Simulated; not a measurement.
**Sb₃Au: density-of-states calculation (part 1 of 2)**

The run: density-of-states calculation of Sb₃Au (4 atoms in the cell). Method and program: DFT HSE06 form with exact-exchange fraction 0.35, scalar-relativistic, plane waves, PAW, no spin polarisation.

The structure derives from a Materials Project entry. Figures and captions count atoms from 1; the log counts them from 0 in places.

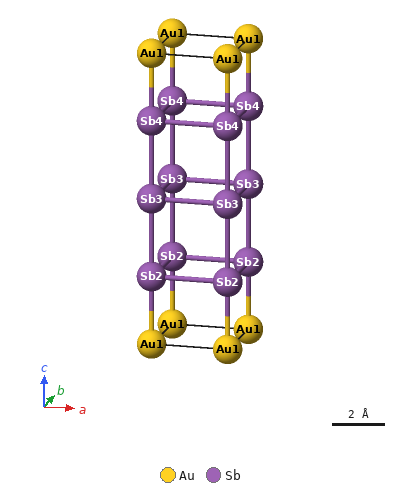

Fig. 1: The input geometry (ball-and-stick view of the cell of the calculation, seen slightly off an axis; atoms are numbered from 1 in the order of the input). An atom can appear more than once, as a periodic image. Near neighbours in the periodic cell (some may lie outside the picture): Au has 2 Sb at 2.73 Å; Sb has 1 Au at 2.73 Å and 5 Sb at 3.07 to 3.15 Å; Sb has 6 Sb at 3.07 to 3.15 Å.

Input file:
```yaml
crystal:
  lattice:
    - [3.0721978546, 0.0, 0.0]
    - [0.0, 3.0721978546, 0.0]
    - [0.0, 0.0, 11.7459849151]
  atoms:
    - { symbol: Au, position: [0.0, 0.0, 0.0] }
    - { symbol: Sb, position: [0.0, 0.0, 0.2322120427] }
    - { symbol: Sb, position: [0.0, 0.0, 0.5] }
    - { symbol: Sb, position: [0.0, 0.0, 0.7677879573] }
basis:
  ecutwfc: 420
  ecutrho_ratio: 4
kpoints:
  mp_grid: { grid: [6, 6, 2] }
hamiltonian:
  xc: { preset: hse06, exx: { coeff: 0.35, omega: 0.20787 } }
scf:
  occupations: { method: gaussian, width: 0.05 }
  n_extra_bands: 14
output:
  forces: true
  stress: true
  eigenvalues: true
  populations: true
  dos: { projected: true, de: 0.02 }
  write_density: true
  write_potential: true
  elf: true
  volumetric_format: npy
```

Command:
```bash
dft run input.yaml --threads 4 --pin off --max-ram 8192MiB --backend cpu --events-out ev --progress --plain --runs-dir out
```

What the program printed:
```
Warning: output.stress: scf.convergence.dr2_threshold = 1e-7 eV (the SCF's general default) is looser than the 4e-10 eV advised for a printed stress (1e-10 eV for each atom of the cell: 4). What an SCF threshold leaves in a stress goes as its square root, and in the free energy as the threshold itself, and one threshold admits the most on a small cell: of the crystals measured, under no hybrid functional and no lock of the moments, on runs that ended without the residual-converged pass, on stresses that held no estimate of that error, the worst erred by over 100 MPa in a component at 1e-7 eV an atom and by under 5 at 1e-10. Set scf.convergence.dr2_threshold to 4e-10 eV or tighter. The threshold is an SCF's pass mark: one that does not reach it within its budget of iterations ends unconverged, or closes short of it on a stop that the run arms, and scf.convergence.dr2_threshold's page says what that costs each kind of run
Warning: output.stress: scf.exx.energy_threshold = 1e-6 eV is looser than the 4e-8 eV advised for a stress under a hybrid functional (1e-8 eV for each atom of the cell: 4). Every SCF of the exchange loop can meet its threshold on dr2 while the loop round them stops early: no threshold on dr2 bounds what that leaves in the stress. Set scf.exx.energy_threshold to 4e-8 eV or tighter. The threshold is the loop's pass mark: a loop that does not reach it within its budget of cycles ends unconverged, and scf.exx.energy_threshold's page has the law
scf.n_extra_bands = 14 over 32 filled bands (N_el = 64.0): the run solves 46 bands
Engine: dft, aarch64-unknown-linux-gnu
Pseudopotentials: kind: paw
Pseudopotential: Au, paw, valence charge 19, recommended cutoff 420 eV (normal), Au.paw
Pseudopotential: Sb, paw, valence charge 15, recommended cutoff 420 eV (normal), Sb.paw
Functional definition: unnamed
  parameter a_1 = 0.35
  parameter omega_1 = 0.20787/angstrom
  exchange = pbe_x + (-a_1)*pbe_x_sr(omega_1) + a_1*exact_x_sr(omega_1)
  correlation = pbe_c
Crystal: 4 atoms, lattice volume = 110.863 Å³
Basis set: ecut = 420 eV, 2167 PW (Γ), exchange–correlation on 48×48×160 points (8 copies of the dense FFT grid, shifted against one another)
Bands: 46, of which v1, the nominal top of the filled ones, is band 32 counted from 1 (31 counted from 0)
Symmetry: 16 space group operations
Space group: P4/mmm (ITA 123), of the structure as read, at distance tolerance 4.8e-5 Å
k-points: 20 of 72
Non-local potential: Au, projectors of the file, l = 0: 3, l = 1: 2, l = 2: 2, l = 3: 1
Non-local potential: Sb, projectors of the file, l = 0: 2, l = 1: 2, l = 2: 2, l = 3: 2
PAW form: soft (Blöchl's): semilocal exchange-correlation on the pseudo side does not see the compensation charge
PAW frozen core: Au, regenerated for the run's functional, and the local potential with it (the file was generated under x = pbe(κ = 0.804, μ = 0.2195149727645171), c = pbe(β = 0.06672455060314922))
PAW frozen core: Sb, regenerated for the run's functional, and the local potential with it (the file was generated under x = pbe(κ = 0.804, μ = 0.2195149727645171), c = pbe(β = 0.06672455060314922))
PAW one-centre angular grid: Au, 590 points (default); XC on 64 Gauss nodes
PAW one-centre angular grid: Sb, 590 points (default); XC on 64 Gauss nodes
Initial density: superposition of atomic densities (neutral atoms: chi_scale 0, normalization atom), corrected by the library's trained network
Initial wavefunctions: pseudopotential atomic-orbital guess
Functional: x = pbe(κ = 0.804, μ = 0.2195149727645171), c = pbe(β = 0.06672455060314922), warm-up for x = pbe(κ = 0.804, μ = 0.2195149727645171) + 0.35 (exact − pbe) at short range (hse, ω = 0.20787 Å⁻¹), c = pbe(β = 0.06672455060314922)
SCF iter   1: F=—  HF=-32602.713184 eV  |F-HF|=—  |Δ(HF+E_count)|=         —  Δρ=3.18e-3  dr2=4.42e-2  ethr=1.77e-3  ⟨swp⟩=12.4  Hψ=4393  notcnv=0
preconditioner: auto → none  [insulator: Δε(μ)=0.138 eV  Ē_g=10.884 eV  σ=0.050 eV  W_gap=0.75  n_scr=28 (ndim 8)  ℏωp=18.0 eV  f_vac=0.008  D(μ)=1.01/eV (n_scr^D=4)]
SCF iter   2: F=—  HF=-32602.708623 eV  |F-HF|=—  |Δ(HF+E_count)|=   4.56e-3  Δρ=1.67e-3  dr2=1.30e-2  ethr=6.91e-5  ⟨swp⟩=5.8  Hψ=2375  notcnv=0  defer=7
iter 3 solved again at ethr=5.88e-7 eV; its pass at ethr=2.04e-5 eV (dr2=3.76e-4 eV) is discarded
SCF iter   3: F=—  HF=-32602.706388 eV  |F-HF|=—  |Δ(HF+E_count)|=   2.23e-3  Δρ=5.22e-4  dr2=3.75e-4  ethr=5.88e-7  ⟨swp⟩=3.1  Hψ=3581  notcnv=0  defer=1
SCF iter   4: F=—  HF=-32602.706443 eV  |F-HF|=—  |Δ(HF+E_count)|=   5.47e-5  Δρ=1.66e-4  dr2=1.79e-5  ethr=5.86e-7  ⟨swp⟩=3.0  Hψ=1610  notcnv=0  defer=1
SCF iter   5: F=—  HF=-32602.706465 eV  |F-HF|=—  |Δ(HF+E_count)|=   2.18e-5  Δρ=3.34e-5  dr2=8.06e-7  ethr=2.79e-8  ⟨swp⟩=3.0  Hψ=1908  notcnv=0  defer=1
SCF iter   6: F=—  HF=-32602.706466 eV  |F-HF|=—  |Δ(HF+E_count)|=   1.12e-6  Δρ=9.61e-6  dr2=5.75e-8  ethr=1.26e-9  ⟨swp⟩=3.8  Hψ=2176  notcnv=0
SCF iter   7: F=—  HF=-32602.706466 eV  |F-HF|=—  |Δ(HF+E_count)|=   6.67e-8  Δρ=1.84e-6  dr2=4.02e-9  ethr=8.98e-11  ⟨swp⟩=3.0  Hψ=1972  notcnv=0
SCF iter   8: F=-32602.706466 eV  HF=-32602.706466 eV  |F-HF|=2.91e-11  |Δ(HF+E_count)|=   1.03e-9  Δρ=3.92e-7  dr2=2.06e-10  ethr=6.28e-12  ⟨swp⟩=3.0  Hψ=1894  notcnv=0
SCF 1 converged in 8 iterations: F = -32602.706466 eV  dr2 = 2.06e-10
  greatest PAW one-centre occupation: 1.000 electrons in one spin orbital (limit 2), on the Au atom at site 0 (counted from 0), in its partial waves of l = 0
Initial density: handed on by an earlier stage of this run
Initial wavefunctions: those handed on with the density
Functional: x = pbe(κ = 0.804, μ = 0.2195149727645171) + 0.35 (exact − pbe) at short range (hse, ω = 0.20787 Å⁻¹), c = pbe(β = 0.06672455060314922)
Exchange kernel: α = 0.3500, screened, ω = 0.2079 Å⁻¹, Wigner–Seitz truncation, v(0) = 1044.4154 eV·Å³, q-mesh 6×6×2, nearest image of the exchange supercell L = 18.43 Å, pair-density grid 15×15×60, without the augmentation charges, whose exchange is taken in its separable form by FFT convolution over the k-point mesh (sized by the pseudopotential files, 24×24×80 at the most), smooth part of the exact exchange by density-matrix convolution
Frozen-core exchange: fock
iter 1 solved again at ethr=3.00e-4 eV; its pass at ethr=1.00e-1 eV (dr2=1.92e-1 eV) is discarded
SCF iter   1: F=—  HF=-32624.528513 eV  |F-HF|=—  |Δ(HF+E_count)|=         —  Δρ=1.04e-2  dr2=1.96e-1  ethr=3.00e-4  ⟨swp⟩=3.6  Hψ=4080  notcnv=0
preconditioner: auto → none  [insulator: Δε(μ)=0.059 eV  Ē_g=12.893 eV  σ=0.050 eV  W_gap=0.56  n_scr=28 (ndim 8)  ℏωp=18.0 eV  f_vac=0.007  D(μ)=1.89/eV (n_scr^D=6)]
SCF iter   2: F=—  HF=-32624.592160 eV  |F-HF|=—  |Δ(HF+E_count)|=   6.36e-2  Δρ=7.59e-3  dr2=5.62e-1  ethr=2.95e-4  ⟨swp⟩=4.6  Hψ=2461  notcnv=0  recentre
preconditioner: auto → Kerker (q_TF=auto, 2.490 Å⁻¹)  [metal: Δε(μ)=0.025 eV  Ē_g=12.537 eV  σ=0.050 eV  W_gap=0.26  n_scr=28 (ndim 8)  ℏωp=18.0 eV  f_vac=0.006  D(μ)=2.28/eV (n_scr^D=6)]
SCF iter   3: F=—  HF=-32624.516163 eV  |F-HF|=—  |Δ(HF+E_count)|=   7.60e-2  Δρ=5.16e-3  dr2=3.42e-2  ethr=2.95e-4  ⟨swp⟩=4.1  Hψ=2231  notcnv=0
SCF iter   4: F=—  HF=-32624.507801 eV  |F-HF|=—  |Δ(HF+E_count)|=   8.36e-3  Δρ=1.31e-3  dr2=3.17e-3  ethr=5.02e-5  ⟨swp⟩=3.1  Hψ=2155  notcnv=0
SCF iter   5: F=—  HF=-32624.507798 eV  |F-HF|=—  |Δ(HF+E_count)|=   2.24e-6  Δρ=6.13e-4  dr2=5.07e-4  ethr=4.10e-6  ⟨swp⟩=3.1  Hψ=1796  notcnv=0
SCF iter   6: F=—  HF=-32624.507680 eV  |F-HF|=—  |Δ(HF+E_count)|=   1.18e-4  Δρ=2.17e-4  dr2=9.50e-5  ethr=7.67e-7  ⟨swp⟩=3.1  Hψ=1673  notcnv=0
SCF iter   7: F=—  HF=-32624.507663 eV  |F-HF|=—  |Δ(HF+E_count)|=   1.74e-5  Δρ=7.41e-5  dr2=3.07e-5  ethr=1.46e-7  ⟨swp⟩=3.1  Hψ=1887  notcnv=0  defer=1
SCF iter   8: F=-32624.507658 eV  HF=-32624.507660 eV  |F-HF|=1.28e-6  |Δ(HF+E_count)|=   3.00e-6  Δρ=3.10e-5  dr2=2.41e-6  ethr=4.73e-8  ⟨swp⟩=3.5  Hψ=1802  notcnv=0  defer=1
SCF 2 stopped early in 8 iterations: F = -32624.507658 eV  dr2 = 2.41e-6
  Residual-converged pass: ⟨swp⟩=4.0  Hψ=2423  notcnv=0  max |occ|·‖R‖ = 6.5e-6 eV (tolerance 6.7e-6 eV)  dr2=2.38e-6  dr2_onsite=1.67e-7  max |Δocc| = 1.3e-8
  greatest PAW one-centre occupation: 1.006 electrons in one spin orbital (limit 2), on the Au atom at site 0 (counted from 0), in its partial waves of l = 0
hybrid outer 1: dexx = +3.116e-2 eV, tail = 4.08e-4 eV
Exchange kernel: α = 0.3500, screened, ω = 0.2079 Å⁻¹, Wigner–Seitz truncation, v(0) = 1044.4154 eV·Å³, q-mesh 6×6×2, nearest image of the exchange supercell L = 18.43 Å, pair-density grid 15×15×60, without the augmentation charges, whose exchange is taken in its separable form by FFT convolution over the k-point mesh (sized by the pseudopotential files, 24×24×80 at the most), smooth part of the exact exchange by density-matrix convolution
Frozen-core exchange: fock
SCF iter   1: F=—  HF=-32624.506943 eV  |F-HF|=—  |Δ(HF+E_count)|=         —  Δρ=1.29e-4  dr2=1.80e-5  ethr=3.18e-6  ⟨swp⟩=4.6  Hψ=2158  notcnv=0
preconditioner: auto → none  [insulator: Δε(μ)=0.167 eV  Ē_g=12.750 eV  σ=0.050 eV  W_gap=0.54  n_scr=28 (ndim 8)  ℏωp=18.0 eV  f_vac=0.006  D(μ)=2.38/eV (n_scr^D=6)]
SCF iter   2: F=—  HF=-32624.506946 eV  |F-HF|=—  |Δ(HF+E_count)|=   3.66e-6  Δρ=5.16e-5  dr2=5.16e-6  ethr=2.69e-8  ⟨swp⟩=3.6  Hψ=2101  notcnv=0
SCF iter   3: F=—  HF=-32624.506949 eV  |F-HF|=—  |Δ(HF+E_count)|=   2.20e-6  Δρ=3.65e-5  dr2=1.51e-5  ethr=7.85e-9  ⟨swp⟩=2.9  Hψ=1608  notcnv=0  defer=2  recentre
SCF iter   4: F=—  HF=-32624.506946 eV  |F-HF|=—  |Δ(HF+E_count)|=   2.21e-6  Δρ=2.45e-5  dr2=6.81e-7  ethr=7.85e-9  ⟨swp⟩=2.5  Hψ=1583  notcnv=0  defer=1
SCF iter   5: F=—  HF=-32624.506946 eV  |F-HF|=—  |Δ(HF+E_count)|=   1.05e-7  Δρ=6.06e-6  dr2=2.67e-8  ethr=1.04e-9  ⟨swp⟩=3.5  Hψ=1768  notcnv=0  defer=12
SCF iter   6: F=—  HF=-32624.506946 eV  |F-HF|=—  |Δ(HF+E_count)|=  1.20e-10  Δρ=1.46e-6  dr2=2.40e-9  ethr=3.94e-11  ⟨swp⟩=4.6  Hψ=2290  notcnv=0  defer=12
SCF iter   7: F=-32624.506946 eV  HF=-32624.506946 eV  |F-HF|=4.22e-10  |Δ(HF+E_count)|=  5.82e-11  Δρ=5.69e-7  dr2=5.85e-10  ethr=3.63e-12  ⟨swp⟩=4.3  Hψ=2122  notcnv=0  defer=10
SCF 3 converged in 7 iterations: F = -32624.506946 eV  dr2 = 5.85e-10
  Residual-converged pass: ⟨swp⟩=3.1  Hψ=1863  notcnv=0  max |occ|·‖R‖ = 2.7e-7 eV (tolerance 2.7e-7 eV)  dr2=5.91e-10  dr2_onsite=6.19e-11  max |Δocc| = 2.4e-13
hybrid outer 2: dexx = +5.856e-6 eV, tail = 1.60e-7 eV, Δε = 9.58e-3 eV (about 2.83e-4 eV left of the loop's levels), ΔF = 1.18e-2 eV/Å (tail 1.64e-3)
Exchange kernel: α = 0.3500, screened, ω = 0.2079 Å⁻¹, Wigner–Seitz truncation, v(0) = 1044.4154 eV·Å³, q-mesh 6×6×2, nearest image of the exchange supercell L = 18.43 Å, pair-density grid 15×15×60, without the augmentation charges, whose exchange is taken in its separable form by FFT convolution over the k-point mesh (sized by the pseudopotential files, 24×24×80 at the most), smooth part of the exact exchange by density-matrix convolution
Frozen-core exchange: fock
SCF iter   1: F=—  HF=-32624.506946 eV  |F-HF|=—  |Δ(HF+E_count)|=         —  Δρ=4.39e-6  dr2=2.04e-8  ethr=1.25e-9  ⟨swp⟩=6.0  Hψ=2403  notcnv=0
preconditioner: auto → none  [insulator: Δε(μ)=0.167 eV  Ē_g=12.749 eV  σ=0.050 eV  W_gap=0.54  n_scr=28 (ndim 8)  ℏωp=18.0 eV  f_vac=0.006  D(μ)=2.38/eV (n_scr^D=6)]
SCF iter   2: F=—  HF=-32624.506946 eV  |F-HF|=—  |Δ(HF+E_count)|=   5.06e-9  Δρ=2.48e-6  dr2=2.95e-8  ethr=3.04e-11  ⟨swp⟩=3.5  Hψ=1956  notcnv=0  defer=8
SCF iter   3: F=—  HF=-32624.506946 eV  |F-HF|=—  |Δ(HF+E_count)|=  1.24e-10  Δρ=1.78e-6  dr2=2.32e-8  ethr=3.04e-11  ⟨swp⟩=2.8  Hψ=1601  notcnv=0  defer=9
SCF iter   4: F=-32624.506946 eV  HF=-32624.506946 eV  |F-HF|=2.36e-9  |Δ(HF+E_count)|=   3.30e-9  Δρ=9.87e-7  dr2=2.60e-9  ethr=3.04e-11  ⟨swp⟩=2.5  Hψ=1583  notcnv=0  defer=9
SCF 4 converged in 4 iterations: F = -32624.506946 eV  dr2 = 2.60e-9
  Residual-converged pass: ⟨swp⟩=3.9  Hψ=2160  notcnv=0  max |occ|·‖R‖ = 2.7e-7 eV (tolerance 2.7e-7 eV)  dr2=2.53e-9  dr2_onsite=6.62e-11  max |Δocc| = 1.2e-11
```

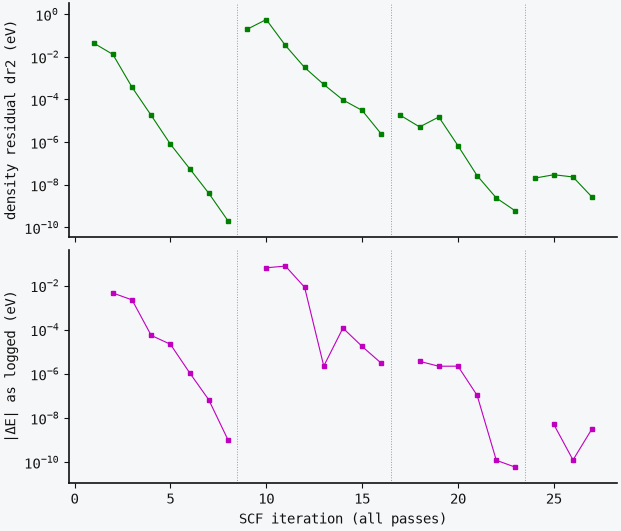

Fig. 2: Convergence of the self-consistent field: density residual dr2 and size of the energy change against the SCF iteration. The run starts with a semilocal functional; after that each stretch between dotted lines is one SCF of the hybrid functional between two exact rebuilds of the exchange operator by the outer loop. Early passes are stopped at a loose threshold. The passes take 8, 8, 7 and 4 iterations.

The run behind this (4 atoms in its input) took 46 s of wall time on 4 threads of Arm Neoverse V1, with a peak memory of 2.4 GiB. The host was shared with other jobs. The program was a development build.
